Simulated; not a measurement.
# NiHS2 (model structure): what the settings do to the optical spectrum, part 2 of 2

Aim: to see which settings the spectrum of NiHS2 (model structure) depends on, and what each costs. The structure is a model built here, which may or may not match a known phase.

DFT, PBE+U, plane-wave PAW, default files, scalar-relativistic, independent-particle optical response without local fields.

So far. Step 5 (Cutoff, 300 eV): Against step 3 (now cutoff 300 eV), the absolute moment goes from 1.82 to 1.86 μB.

## Step 7: Functional r2SCAN

The geometry of step 3 again, with the functional and the cutoff changed.

One rung up from the GGA: a meta-GGA.

This step: DFT, r2SCAN+U, plane-wave PAW, default files, scalar-relativistic, independent-particle optical response without local fields.

input.yaml

```yaml
crystal:
  lattice:
    - [3.5320134934, -2.8e-09, 0.0]
    - [1.7660067491, 3.0588134104, 0.0]
    - [0.0, 0.0, 31.2436791171]
  atoms:
    - { symbol: Ni, position: [0.6666666667, 0.6666666667, 0.2842077468], spin: 1.0 }
    - { symbol: S, position: [0.0, 0.0, 0.2432605692] }
    - { symbol: S, position: [0.3333333333, 0.3333333333, 0.3224016119] }
    - { symbol: H, position: [0.3333333333, 0.3333333333, 0.3660966809] }
  periodic: [true, true, false]
magnetization:
  spin_polarized: true
kpoints:
  mp_grid: { grid: [11, 11, 1] }
scf:
  occupations: { method: fermi_dirac, width: 0.1 }
hamiltonian:
  xc: r2scan
  pseudopotentials: { kind: paw }
  hubbard: [{ species: Ni, l: d, u_eff: 6.2 }]
output:
  optics:
    e_range: [0, 10]
    de: 0.05
    sigma: 0.1
    drude_damping: 0.03
    nscf_kmesh: { grid: [21, 21, 1] }
    bands: { spectra_wanted_up_to: 10 }
```

Total energies of two functionals don't compare. The cutoff isn't typed and follows the default for these files.

Launch:

```
> dft run input.yaml --threads 4 --pin off --max-ram 8192MiB --backend cpu --events-out ev --progress --plain --runs-dir out
```

Numbers of over 12 decimals in the logs are rounded to 6 here.

Log:

```text
[...]
Crystal: 4 atoms, lattice volume = 337.550 Å³
Basis set: ecut = 500 eV, 8621 PW (Γ), exchange–correlation on 108×108×960 points (64 copies of the dense FFT grid, shifted against one another)
Bands: 20, of which v1, the nominal top of the filled ones, is band 16 counted from 1 (15 counted from 0)
[...]
k-points: 16 of 121 (time reversal used)
[...]
SCF 1 converged in 29 iterations: F = -7671.556690 eV  dr2 = 2.92e-13
[...]
k-points: 21 of 121 (time reversal used)
[...]
SCF 2 converged in 4 iterations: F = -7671.556690 eV  dr2 = 1.22e-8
[...]
SCF converged after 29 iterations
Magnetization: 1.0014 μB (16.0007 up, 14.9993 down)
[...]
Free energy (F): -7671.556690 eV
[...]
Fermi energy:    -5.376396 eV
[...]
(head of the table of spectra)
# intraband_term = drude
# n_periodic_directions = 2
[...]
# eps1_interband_at_0_completed(xx yy zz) = 14.855353 14.855353 2.054347
# k_sum = mesh_cells
# eps2_relative_error = 0.0017
# drude_weight_relative_error = 0.0055
# eps1_interband_at_0_relative_error = 0.0209
# f_sum_interband_n_eff(xx yy zz) = 14.571002 14.571002 15.129305
# f_sum_interband_n_eff_momentum_only(xx yy zz) = 14.134031 14.134031 14.922880
# fermi_ev = -5.371540
# fermi_mp_grid = 21 21 1
# fermi_mp_shift = 0 0 0
# occupation_method = fermi_dirac
# smearing_width_ev = 1e-1
# drude_damping_ev = 3e-2
[...]
# drude_plasma_energy_ev(xx yy zz) = 1.117131 1.117131 0.000000
# f_sum_intraband_n_eff(xx yy zz) = 0.305514 0.305514 0.000000
# f_sum_n_eff(xx yy zz) = 14.876516 14.876516 15.129305 of n_electrons = 31.000000
```

Wall time 5.3 min (4 threads of Intel Xeon Platinum 8259CL at 2.50GHz (Skylake/Cascade Lake), shared host); peak memory 4 GiB; 20 min of CPU time.

Read-outs, printed or worked out from the files:

* magnetization: 1.001 μB
* absolute magnetization: 2.205 μB
* site moments: 1.537, -0.3895, 0.002141, 0.008888 μB
* strongest absorbance peak: 9.878 eV
* peak absorbance: 14.25 %
* bands summed: 49
* spectra valid up to: 14.52 eV
* program's estimate of the k-sum error in Im epsilon: 0.17 %
* electrons in the f-sum: 14.88

The absorbance of the free sheet has structure finer than the step of the table below, so its rows give means over 0.5 eV, whole bins alone (the curve runs from 0.3 to 10 eV). Peaks (eV: height): base run 0.50: 10.5, 2.85: 7.64, 4.70: 6.16, 6.70: 12.3, 7.75: 12.6, 8.60: 12.9, 9.30: 13.2; functional r2SCAN 0.45: 9.94, 4.00: 5.91, 4.40: 5.42, 7.15: 11.8, 9.90: 14.2.

The runs together. Absorbance of the free sheet against photon energy; means over each step:

| photon energy (eV) | base run (%) | functional r2SCAN (%) |
| --- | --- | --- |
| 1.0 | 3.64 | 3.50 |
| 1.5 | 2.75 | 3.20 |
| 2.0 | 1.21 | 1.45 |
| 2.5 | 3.07 | 0.834 |
| 3.0 | 6.13 | 0.643 |
| 3.5 | 4.00 | 1.27 |
| 4.0 | 2.97 | 4.24 |
| 4.5 | 5.46 | 4.11 |
| 5.0 | 3.23 | 3.06 |
| 5.5 | 2.98 | 4.67 |
| 6.0 | 2.96 | 4.95 |
| 6.5 | 8.13 | 4.66 |
| 7.0 | 8.33 | 8.03 |
| 7.5 | 9.75 | 8.30 |
| 8.0 | 11.5 | 10.2 |
| 8.5 | 12.0 | 11.5 |
| 9.0 | 11.6 | 11.9 |
| 9.5 | 12.4 | 13.2 |

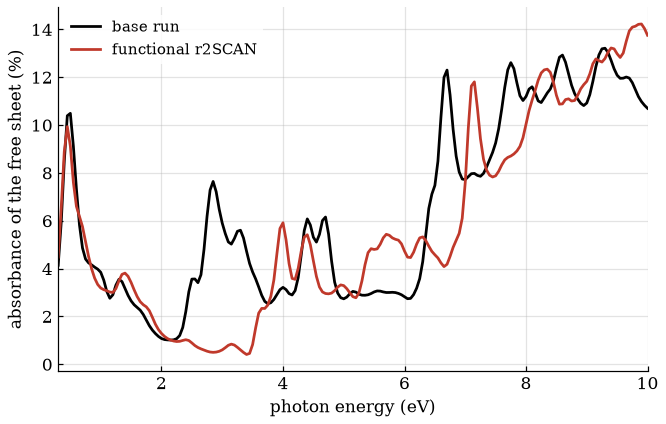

Absorbance of the free sheet against photon energy.

Against step 3 (now r2SCAN+U, bands 49 and cutoff 500 eV), the absolute moment goes from 1.82 to 2.20 μB, the peak absorbance goes from 13.2 % to 14.2 % and the strongest absorbance peak goes from 9.28 eV to 9.88 eV.

## Step 8: Biaxial strain, x +6.0 %, y +6.0 %

Deforming the cell changes overlaps and with them gaps and oscillator strengths.

This step: DFT, PBE+U, plane-wave PAW, default files, scalar-relativistic, independent-particle optical response without local fields.

input.yaml: that of step 7 with these lines changed.

```diff
@@ -2,4 +2,4 @@
   lattice:
-    - [3.5320134934, -2.8e-09, 0.0]
-    - [1.7660067491, 3.0588134104, 0.0]
+    - [3.743934303, -2.9e-09, 0.0]
+    - [1.871967154, 3.2423422151, 0.0]
     - [0.0, 0.0, 31.2436791171]
@@ -18,3 +18,3 @@
 hamiltonian:
-  xc: r2scan
+  xc: pbe
   pseudopotentials: { kind: paw }
```

Log:

```text
[...]
Crystal: 4 atoms, lattice volume = 379.271 Å³
Basis set: ecut = 420 eV, 7461 PW (Γ)
Bands: 20, of which v1, the nominal top of the filled ones, is band 16 counted from 1 (15 counted from 0)
[...]
k-points: 16 of 121 (time reversal used)
[...]
SCF 1 converged in 29 iterations: F = -7657.473828 eV  dr2 = 1.45e-12
[...]
k-points: 36 of 121 (time reversal used)
[...]
SCF converged after 29 iterations
Magnetization: 1.0014 μB (16.0007 up, 14.9993 down)
[...]
Free energy (F): -7657.473828 eV
[...]
Fermi energy:    -5.327316 eV
[...]
(head of the table of spectra)
# intraband_term = drude
# n_periodic_directions = 2
[...]
# eps1_interband_at_0_completed(xx yy zz) = 18.042035 18.042035 2.121745
# k_sum = mesh_cells
# eps2_relative_error = 0.0011
# drude_weight_relative_error = 0.0046
# eps1_interband_at_0_relative_error = 0.0107
# f_sum_interband_n_eff(xx yy zz) = 14.168956 14.168956 14.588513
# f_sum_interband_n_eff_momentum_only(xx yy zz) = 15.392802 15.392802 16.054125
# fermi_ev = -5.328869
# fermi_mp_grid = 21 21 1
# fermi_mp_shift = 0 0 0
# occupation_method = fermi_dirac
# smearing_width_ev = 1e-1
# drude_damping_ev = 3e-2
[...]
# drude_plasma_energy_ev(xx yy zz) = 0.901036 0.901036 0.000000
# f_sum_intraband_n_eff(xx yy zz) = 0.223316 0.223316 0.000000
# f_sum_n_eff(xx yy zz) = 14.392272 14.392272 14.588513 of n_electrons = 31.000000
```

Elapsed: 3 min, on 4 threads; peak memory 3.5 GiB.

This step gave:

* absolute magnetization: 2.064 μB
* site moments: 1.471, -0.3460, 0.003255, 0.007035 μB
* strongest absorbance peak: 6.449 eV
* peak absorbance: 12.76 %
* bands summed: 59
* spectra valid up to: 16.07 eV
* program's estimate of the k-sum error in Im epsilon: 0.11 %
* electrons in the f-sum: 14.39

The atoms keep their fractional positions in the strained cell; they aren't relaxed.

The absorbance of the free sheet has structure finer than the step of the table below, so its rows give means over 0.5 eV, whole bins alone (the curve runs from 0.3 to 10 eV). Peaks (eV: height): base run 0.50: 10.5, 2.85: 7.64, 4.70: 6.16, 6.70: 12.3, 7.75: 12.6, 8.60: 12.9, 9.30: 13.2; biaxial strain, x +6.0 %, y +6.0 % 0.40: 10.6, 1.00: 4.39, 2.75: 6.03, 4.15: 4.98, 6.45: 12.8, 8.35: 12.3.

The runs together. Absorbance of the free sheet against photon energy; means over each step:

```
photon energy (eV)  base run (%)  biaxial strain, x +6.0 %, y +6.0 % (%)
               1.0          3.64                                    3.19
               1.5          2.75                                    1.43
               2.0          1.21                                   0.721
               2.5          3.07                                    2.43
               3.0          6.13                                    4.92
               3.5          4.00                                    3.06
               4.0          2.97                                    3.90
               4.5          5.46                                    3.38
               5.0          3.23                                    2.45
               5.5          2.98                                    3.07
               6.0          2.96                                    4.79
               6.5          8.13                                    10.7
               7.0          8.33                                    10.2
               7.5          9.75                                    8.83
               8.0          11.5                                    9.45
               8.5          12.0                                    11.1
               9.0          11.6                                    10.5
               9.5          12.4                                    10.0
```

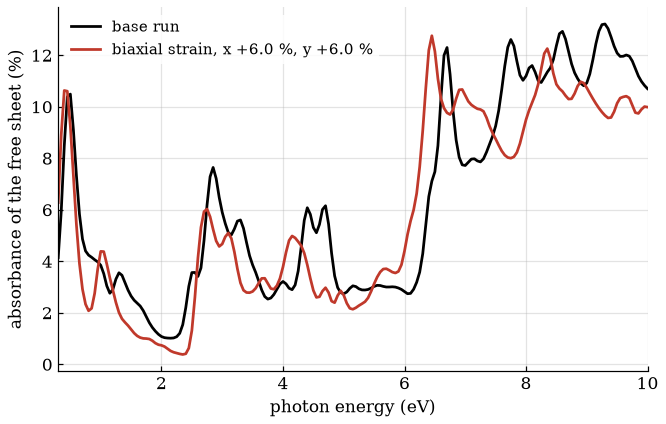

Absorbance of the free sheet, plotted against photon energy.

## Step 9: Summary of results

| Property | Result |
| --- | --- |
| strongest absorbance peak | 9.28 eV |
| peak absorbance | 13.2 % |

In words: In the base run the highest peak of the absorbance, the carriers’ rise at the lowest energies apart, is 13.2 % of normally incident light, at 9.28 eV (E ∥ x, up to 10 eV). The carriers' damping of 0.03 eV is typed, not computed; it shapes the response at the lowest energies. The magnetic state comes from one start and need not be the lowest. In the base run the cell is 31.2 Å high, and the in-plane polarisability is (ε − 1) times that height over 4π; a run in another cell uses its own height. The Fermi-Dirac width of 0.1 eV acts as an electron temperature of 1200 K in the carriers' term.

[Logs are printed without paths, hosts, clocks, repeated set-up lines and the standing remarks that a program may print on its own settings, such as how far it seeks lower states.]

[Hosts, paths, dates, database ids (printed as entryN), source tags and the programs' standing remarks are cut or masked in the printed files.]
